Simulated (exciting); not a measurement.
**Rb L₃-edge absorption of RbCl, all-electron BSE**

How far do the exchange and direct terms reshape the Rb L₃ edge of RbCl?

Calculated with exciting sodium; X-ray absorption, core-level Bethe-Salpeter equation, exchange and statically screened direct term, Tamm-Dancoff, all-electron LAPW+lo PBE.

The database entry behind the starting cell differs from later determinations by our own check (about 0.5 % short), so it need not match the best structure at ambient conditions.

**1. Starting point**

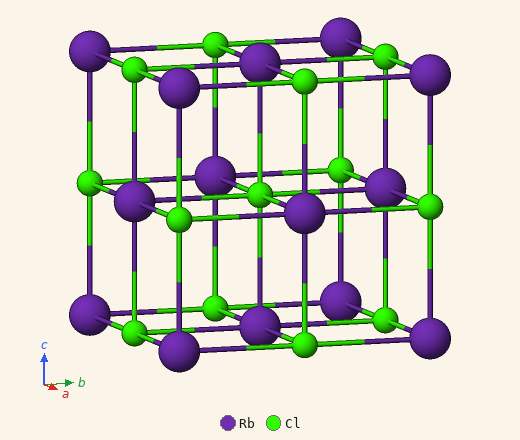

Start, viewed slightly off an axis; rubidium purple, chlorine green. This picture shows the conventional cell, with its axes. Some periodic images of atoms are drawn too.

As a file:

```cif
data_structure
_symmetry_space_group_name_H-M 'P 1'
_symmetry_Int_Tables_number 1
_cell_length_a 4.6301
_cell_length_b 4.6301
_cell_length_c 4.6301
_cell_angle_alpha 60.000
_cell_angle_beta 60.000
_cell_angle_gamma 60.000
_cell_volume 70.19
loop_
_atom_site_label
_atom_site_type_symbol
_atom_site_fract_x
_atom_site_fract_y
_atom_site_fract_z
_atom_site_occupancy
Rb1 Rb 0.00000 0.00000 0.00000 1
Cl2 Cl 0.50000 0.50000 0.50000 1
```

Differences between curves are given as r.m.s. difference over r.m.s. height.

**2. Ground state**

The species files are the program's own, with muffin-tin radii set in the input.

File input.xml:

```
<input>
  <title>RbCl</title>
  <structure speciespath="." autormt="false" epslat="1.0e-5">
    <crystal>
      <basevect>0.0000000000 6.1869633309 6.1869633309</basevect>
      <basevect>6.1869633309 0.0000000000 6.1869633309</basevect>
      <basevect>6.1869633309 6.1869633309 0.0000000000</basevect>
    </crystal>
    <species speciesfile="Rb.xml" rmt="2.464">
      <atom coord="0.0000000000 0.0000000000 0.0000000000"/>
    </species>
    <species speciesfile="Cl.xml" rmt="2.300">
      <atom coord="0.5000000000 0.5000000000 0.5000000000"/>
    </species>
  </structure>
  <groundstate do="fromscratch" xctype="GGA_PBE" ngridk="4 4 4" rgkmax="7" gmaxvr="14" nempty="8" swidth="0.001" maxscl="100" epsengy="1e-5"/>
</input>
```

On the command line:

```bash
$ OMP_NUM_THREADS=1 mpirun -n 4 exciting
```

Numbers of over 12 decimals in the logs are rounded to 6 here.

What it wrote:

```text
EXCITING SODIUM started
********************************************************************************
* Ground-state run starting from atomic densities                              *
********************************************************************************
+ Starting initialization                                                      +
[... lattice and species ...]
 Spin treatment                             :    spin-unpolarised
 Number of Bravais lattice symmetries       :      48
[...]
+ Self-consistent loop stopped                                                 +
 STATE.OUT is written
********************************************************************************
* Groundstate module stopped                                                   *
********************************************************************************
 Total time spent (seconds)                 :        23.22
- CAUTION! Warnings have been written in file WARNING.OUT !                    -
| EXCITING SODIUM stopped                                                      =
[key lines of the parts left out:]
Total energy                               :     -3443.12543437
Fermi energy                               :         0.06263041
```

It took 26 s on 4 MPI ranks of Intel Xeon at 2.70GHz, shared host.

The warnings file holds hints only, no warning.

The mesh shows a gap of 5.10 eV. Core levels (Dirac, from the valence top):

```
atom  level  energy (eV)
  Rb  2s1/2      -1999.1
  Rb  2p1/2      -1812.4
  Rb  2p3/2      -1751.6
  Rb  3s1/2       -289.8
  Rb  3p1/2       -222.9
  Rb  3p3/2       -213.8
  Rb  3d3/2        -96.8
  Rb  3d5/2        -95.2
```

**3. A richer basis for the empty states**

Each species file gets more local orbitals, built from u and its energy derivative at 0.15 Ha and u at 0.9 Ha.

input.xml is that of step 2.

File SPECIES.xml, added lines:

```
<lo l="L">  <!-- L = 0, 1, 2 -->
  <wf matchingOrder="0" trialEnergy="0.1500" searchE="false"/>
  <wf matchingOrder="1" trialEnergy="0.1500" searchE="false"/>
  <wf matchingOrder="0" trialEnergy="0.9000" searchE="false"/>
</lo>
```

On the command line:

```bash
$ OMP_NUM_THREADS=1 mpirun -n 4 exciting
```

What it wrote:

```text
EXCITING SODIUM started
********************************************************************************
* Ground-state run starting from atomic densities                              *
********************************************************************************
+ Starting initialization                                                      +
[... lattice and species ...]
 Spin treatment                             :    spin-unpolarised
 Number of Bravais lattice symmetries       :      48
[...]
+ Self-consistent loop stopped                                                 +
 STATE.OUT is written
********************************************************************************
* Groundstate module stopped                                                   *
********************************************************************************
 Total time spent (seconds)                 :        23.73
- CAUTION! Warnings have been written in file WARNING.OUT !                    -
| EXCITING SODIUM stopped                                                      =
[key lines of the parts left out:]
Total energy                               :     -3443.12579167
Fermi energy                               :         0.06276459
```

Elapsed: 26 s, on 4 MPI ranks.

Against the first ground state the total energy moves by -5 meV an atom and the gap by -0.04 eV.

**4. Screening, kernels and BSE for Rb atom 1**

The absorber has 6 Cl at 3.27 Å (octahedral, site symmetry m-3m).

Changes to input.xml since step 3:

```diff
@@ -15,3 +15,19 @@
   </structure>
-  <groundstate do="fromscratch" xctype="GGA_PBE" ngridk="4 4 4" rgkmax="7" gmaxvr="14" nempty="8" swidth="0.001" maxscl="100" epsengy="1e-5"/>
+  <groundstate do="skip" xctype="GGA_PBE" ngridk="4 4 4" rgkmax="7" gmaxvr="14" nempty="8" swidth="0.001" maxscl="100" epsengy="1e-5"/>
+  <xs xstype="BSE" ngridk="3 3 3" ngridq="3 3 3" vkloff="0.097 0.273 0.493" rgkmax="7" nempty="35" gqmax="3" lmaxapwwf="5" lmaxemat="3" broad="0.02352" tevout="true">
+    <energywindow intv="64.115 65.732" points="439"/>
+    <screening screentype="full" nempty="56"/>
+    <BSE xas="true" xasspecies="1" xasatom="1" xasedge="L3" bsetype="singlet" nstlxas="1 31"/>
+    <qpointset>
+      <qpoint>0 0 0</qpoint>
+    </qpointset>
+    <plan>
+      <doonly task="xsgeneigvec"/>
+      <doonly task="writepmatxs"/>
+      <doonly task="scrgeneigvec"/>
+      <doonly task="scrwritepmat"/>
+      <doonly task="screen"/>
+      <doonly task="scrcoulint"/>
+    </plan>
+  </xs>
 </input>
```

File input.xml for the exchange start (cutoff and plan only):

```
  gqmax="2"
  <plan>
    <doonly task="exccoulint"/>
  </plan>
```

File input.xml for the last start (plan only):

```
  <plan>
    <doonly task="bse"/>
  </plan>
```

On the command line:

```bash
$ OMP_NUM_THREADS=1 mpirun -n 4 exciting
$ OMP_NUM_THREADS=1 mpirun -n 4 exciting
$ OMP_NUM_THREADS=4 exciting
```

What it wrote:

```text
| EXCITING SODIUM started for task xsgeneigvec ( 301)                          =
One-shot GS runs for BSE calculations
One-shot GS runs for k+qmt/2 grids
Info(xsgeneigvec): Generating eigenvectors for Q-point      1
Info(xsgeneigvec): Generation of eigenvectors finished
| EXCITING SODIUM started for task writepmatxs ( 320)                          =
Info(writepmatxs): Momentum matrix elements finished
| EXCITING SODIUM started for task scrgeneigvec ( 401)                         =
One-shot GS runs for BSE calculations
One-shot GS runs for k+qmt/2 grids
[...]
Info(setup_bse_block): Setting up RR part of hamiltonian
Info(setup_bse_block): Singlet spin state
Info(bse): Diagonalizing RR Hamiltonian (TDA)
Info(bse): Invoking Lapack routine ZHEEVR
      3348 eigen solutions found in the interval:
         i1=       1 i2=    3348
Info(bse): Writing excition energies and oscillator strengths to text file.
Info(makespectrum_dist): Making spectrum using formula for coupling with time reversed AR basis.
Info(makespectrum_dist): Using formalism for vanishing momentum transfer.
Info(writederived): Writing quantities derived from the macroscopic dielectric function.
Info(bselauncher): Spectrum finished for iqmt=  1
Info(bselauncher): All done for BSE type singlet
```

It took 9 min on 4 MPI ranks.

Wall time by task: xsgeneigvec 5.8 s, writepmatxs 7.5 s, scrgeneigvec 3.4 s, scrwritepmat 4.9 s, screen 17 s, scrcoulint 97 s, exccoulint 5.6 min, bse 59 s.

The Rb L₃ spectrum of Rb atom 1 (energy from the Kohn–Sham onset, core level to the lowest empty state found on the meshes used, 1756.67 eV; the ground-state mesh sets it, and the shifted mesh has its lowest transition 0.47 eV above it; Im ε scaled to the maximum of the singlet run; cut below the end of the band set):

```
E (eV)  Im ε
  -6.0  0.03
  -5.0  0.04
  -4.0  0.07
  -3.0  0.15
  -2.0  0.47
  -1.0  0.96
   0.0  0.78
   1.0  0.40
   2.0  0.33
   3.0  0.25
   4.0  0.22
   5.0  0.21
   6.0  0.17
   7.0  0.17
   8.0  0.17
   9.0  0.16
  10.0  0.16
  11.0  0.23
  12.0  0.23
  13.0  0.19
  14.0  0.17
  15.0  0.14
  16.0  0.16
  17.0  0.14
  18.0  0.14
  19.0  0.13
  20.0  0.10
  21.0  0.10
  22.0  0.10
```

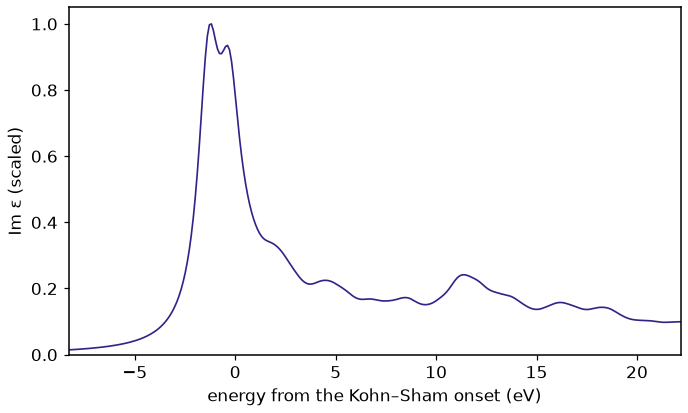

The Rb L₃ edge of Rb atom 1.

Maxima (height): -1.2 eV (1.00), -0.4 eV (0.94), 11.3 eV (0.24) and 16.2 eV (0.16).

The Hamiltonian has 3348 rows. The lowest groups of eigenvalues and the brightest ones, on the scale above (the program counts from the shifted mesh's onset, 0.47 eV higher). Core spinors bring spin-forbidden partners, so dark means forbidden by spin or by symmetry, and the shifted mesh splits states that symmetry would keep together:

```
energy (eV)  states within 10 meV  relative strength
     -1.563                     4              0.076
     -1.322                     4               0.83
     -1.307                     6               1.00
     -1.292                     2               0.19
     -0.533                     4              0.070
     -0.326                     4               0.71
     -0.282                     4               0.80
      0.434                     4              0.099
```

**5. Independent particles**

Changes to input.xml since step 4:

```diff
@@ -19,3 +19,3 @@
     <screening screentype="full" nempty="56"/>
-    <BSE xas="true" xasspecies="1" xasatom="1" xasedge="L3" bsetype="singlet" nstlxas="1 31"/>
+    <BSE xas="true" xasspecies="1" xasatom="1" xasedge="L3" bsetype="IP" nstlxas="1 31"/>
     <qpointset>
@@ -24,8 +24,3 @@
     <plan>
-      <doonly task="xsgeneigvec"/>
-      <doonly task="writepmatxs"/>
-      <doonly task="scrgeneigvec"/>
-      <doonly task="scrwritepmat"/>
-      <doonly task="screen"/>
-      <doonly task="scrcoulint"/>
+      <doonly task="bse"/>
     </plan>
```

On the command line:

```bash
$ OMP_NUM_THREADS=4 exciting
```

What it wrote:

```text
| EXCITING SODIUM started for task bse ( 445)                                  =
Info(bselauncher): Init time:    0.925573
Info(bselauncher): Setting up and diagonalizing BSE Hamiltonian.
Info(bselauncher): Using momentum transfer vectors from list :   1 to  1
Info(bselauncher): Distributing qmt-points over   1 processes.
Info(bselauncher): BSE type: IP
Info(bselauncher): Momentum transfer list index: iqmt=  1
Info(bselauncher): Momentum transfer: vqmtl=   0.000   0.000   0.000
Info(bse): Inspecting occupations...
Info(setranges_modxs): Number of non-reduced k-points:       27
[...]
highest unoccupied state:  39
  Opening gap with a scissor of:      0.000/H      0.000/eV
Info(select_transitions): Number of participating transitions:    3348
Info(bse): Selecting transitions...
Info(bse):bsegap (eV):  1757.134376
Info(bse): IP requested, nothing much to do
Info(bse): Writing excition energies and oscillator strengths to text file.
Info(makespectrum_dist): Making spectrum using formula for coupling with time reversed AR basis.
Info(makespectrum_dist): Using formalism for vanishing momentum transfer.
Info(writederived): Writing quantities derived from the macroscopic dielectric function.
Info(bselauncher): Spectrum finished for iqmt=  1
Info(bselauncher): All done for BSE type IP
```

Run time: 3 s. Hardware: 4 threads.

Maxima (height): 5.1 eV (0.45), 6.6 eV (0.45), 10.1 eV (0.29), 14.5 eV (0.33) and 20.2 eV (0.29); 1 lower ones aren't listed. The spectrum differs from the singlet run by 93 % r.m.s. Moving the earlier curve by +6.5 eV leaves 45 %. The highest maximum lies at 5.1 eV (0.45), against -1.2 eV (1.00).

**6. Exchange alone**

Changes to input.xml since step 5:

```diff
@@ -19,3 +19,3 @@
     <screening screentype="full" nempty="56"/>
-    <BSE xas="true" xasspecies="1" xasatom="1" xasedge="L3" bsetype="IP" nstlxas="1 31"/>
+    <BSE xas="true" xasspecies="1" xasatom="1" xasedge="L3" bsetype="RPA" nstlxas="1 31"/>
     <qpointset>
```

On the command line:

```bash
$ OMP_NUM_THREADS=4 exciting
```

What it wrote:

```text
| EXCITING SODIUM started for task bse ( 445)                                  =
Info(bselauncher): Init time:    0.828646
Info(bselauncher): Setting up and diagonalizing BSE Hamiltonian.
Info(bselauncher): Using momentum transfer vectors from list :   1 to  1
Info(bselauncher): Distributing qmt-points over   1 processes.
Info(bselauncher): BSE type: RPA
Info(bselauncher): Momentum transfer list index: iqmt=  1
Info(bselauncher): Momentum transfer: vqmtl=   0.000   0.000   0.000
Info(bse): Inspecting occupations...
Info(setranges_modxs): Number of non-reduced k-points:       27
[...]
Info(setup_bse_block): Setting up RR part of hamiltonian
Info(setup_bse_block): Using RPA approximation
Info(bse): Diagonalizing RR Hamiltonian (TDA)
Info(bse): Invoking Lapack routine ZHEEVR
      3348 eigen solutions found in the interval:
         i1=       1 i2=    3348
Info(bse): Writing excition energies and oscillator strengths to text file.
Info(makespectrum_dist): Making spectrum using formula for coupling with time reversed AR basis.
Info(makespectrum_dist): Using formalism for vanishing momentum transfer.
Info(writederived): Writing quantities derived from the macroscopic dielectric function.
Info(bselauncher): Spectrum finished for iqmt=  1
Info(bselauncher): All done for BSE type RPA
```

The job ended after 60 s (4 threads).

Maxima (height): 5.1 eV (0.45), 6.6 eV (0.45), 10.1 eV (0.29), 14.5 eV (0.33) and 20.2 eV (0.29); 1 lower ones aren't listed. The spectrum is that of the independent-particle run within 1 %.

**7. Direct term alone**

Changes to input.xml since step 6:

```diff
@@ -19,3 +19,3 @@
     <screening screentype="full" nempty="56"/>
-    <BSE xas="true" xasspecies="1" xasatom="1" xasedge="L3" bsetype="RPA" nstlxas="1 31"/>
+    <BSE xas="true" xasspecies="1" xasatom="1" xasedge="L3" bsetype="triplet" nstlxas="1 31"/>
     <qpointset>
```

On the command line:

```bash
$ OMP_NUM_THREADS=4 exciting
```

What it wrote:

```text
| EXCITING SODIUM started for task bse ( 445)                                  =
Info(bselauncher): Init time:    0.708306
Info(bselauncher): Setting up and diagonalizing BSE Hamiltonian.
Info(bselauncher): Using momentum transfer vectors from list :   1 to  1
Info(bselauncher): Distributing qmt-points over   1 processes.
Info(bselauncher): BSE type: triplet
Info(bselauncher): Momentum transfer list index: iqmt=  1
Info(bselauncher): Momentum transfer: vqmtl=   0.000   0.000   0.000
Info(bse): Inspecting occupations...
[...]
Info(setup_bse_block): Setting up RR part of hamiltonian
Info(setup_bse_block): Triplet spin state
Info(bse): Diagonalizing RR Hamiltonian (TDA)
Info(bse): Invoking Lapack routine ZHEEVR
      3348 eigen solutions found in the interval:
         i1=       1 i2=    3348
Info(bse): Writing excition energies and oscillator strengths to text file.
Info(makespectrum_dist): Making spectrum using formula for coupling with time reversed AR basis.
Info(makespectrum_dist): Using formalism for vanishing momentum transfer.
Info(writederived): Writing quantities derived from the macroscopic dielectric function.
Info(bselauncher): Spectrum finished for iqmt=  1
Info(bselauncher): All done for BSE type triplet
```

Elapsed: 63 s, on 4 threads.

Maxima (height): -1.2 eV (1.00), -0.4 eV (0.93), 11.3 eV (0.24) and 16.2 eV (0.16). The spectrum is that of the singlet run within 1 %.

**8. Broadening**

Changed against the first singlet run: half width (eV) from 0.64 to 0.16.

Changes to input.xml since step 7:

```diff
@@ -16,6 +16,6 @@
   <groundstate do="skip" xctype="GGA_PBE" ngridk="4 4 4" rgkmax="7" gmaxvr="14" nempty="8" swidth="0.001" maxscl="100" epsengy="1e-5"/>
-  <xs xstype="BSE" ngridk="3 3 3" ngridq="3 3 3" vkloff="0.097 0.273 0.493" rgkmax="7" nempty="35" gqmax="3" lmaxapwwf="5" lmaxemat="3" broad="0.02352" tevout="true">
-    <energywindow intv="64.115 65.732" points="439"/>
+  <xs xstype="BSE" ngridk="3 3 3" ngridq="3 3 3" vkloff="0.097 0.273 0.493" rgkmax="7" nempty="35" gqmax="3" lmaxapwwf="5" lmaxemat="3" broad="0.00588" tevout="true">
+    <energywindow intv="64.115 65.732" points="824"/>
     <screening screentype="full" nempty="56"/>
-    <BSE xas="true" xasspecies="1" xasatom="1" xasedge="L3" bsetype="triplet" nstlxas="1 31"/>
+    <BSE xas="true" xasspecies="1" xasatom="1" xasedge="L3" bsetype="singlet" nstlxas="1 31"/>
     <qpointset>
```

On the command line:

```bash
$ OMP_NUM_THREADS=4 exciting
```

What it wrote:

```text
| EXCITING SODIUM started for task bse ( 445)                                  =
Info(bselauncher): Init time:    1.020208
Info(bselauncher): Setting up and diagonalizing BSE Hamiltonian.
Info(bselauncher): Using momentum transfer vectors from list :   1 to  1
Info(bselauncher): Distributing qmt-points over   1 processes.
Info(bselauncher): BSE type: singlet
Info(bselauncher): Momentum transfer list index: iqmt=  1
Info(bselauncher): Momentum transfer: vqmtl=   0.000   0.000   0.000
Info(bse): Inspecting occupations...
[...]
Info(setup_bse_block): Setting up RR part of hamiltonian
Info(setup_bse_block): Singlet spin state
Info(bse): Diagonalizing RR Hamiltonian (TDA)
Info(bse): Invoking Lapack routine ZHEEVR
      3348 eigen solutions found in the interval:
         i1=       1 i2=    3348
Info(bse): Writing excition energies and oscillator strengths to text file.
Info(makespectrum_dist): Making spectrum using formula for coupling with time reversed AR basis.
Info(makespectrum_dist): Using formalism for vanishing momentum transfer.
Info(writederived): Writing quantities derived from the macroscopic dielectric function.
Info(bselauncher): Spectrum finished for iqmt=  1
Info(bselauncher): All done for BSE type singlet
```

Run time: 66 s. Hardware: 4 threads.

Against the singlet run the r.m.s. difference is 70 %. The highest maximum lies at -1.3 eV (3.06), against -1.2 eV (1.00). Only the width of each line changes; the area stays. A table step wider than the lines misses their tops.

```
E (eV)  first run  this run
  -6.0       0.03      0.01
  -5.0       0.04      0.01
  -4.0       0.07      0.02
  -3.0       0.15      0.04
  -2.0       0.47      0.20
  -1.0       0.96      0.79
   0.0       0.78      0.76
   1.0       0.40      0.33
   2.0       0.33      0.34
   3.0       0.25      0.24
   4.0       0.22      0.19
   5.0       0.21      0.22
   6.0       0.17      0.13
   7.0       0.17      0.16
   8.0       0.17      0.14
   9.0       0.16      0.13
  10.0       0.16      0.13
  11.0       0.23      0.29
  12.0       0.23      0.26
  13.0       0.19      0.20
  14.0       0.17      0.18
  15.0       0.14      0.10
  16.0       0.16      0.18
  17.0       0.14      0.15
  18.0       0.14      0.16
  19.0       0.13      0.13
  20.0       0.10      0.09
  21.0       0.10      0.09
  22.0       0.10      0.11
```

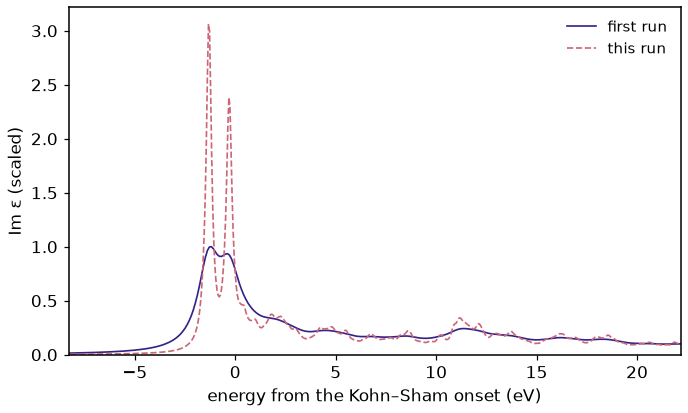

This run beside the first singlet run.

[end of part 1 of 2]

[Banner, clock and machine lines of the logs are left out without a mark of their own.]

[Logs are printed without paths, hosts, clocks, repeated set-up lines and the standing remarks that a program may print on its own settings, such as how far it seeks lower states.]

[Hosts, paths, dates, database ids (printed as entryN), source tags and the programs' standing remarks are cut or masked in the printed files.]
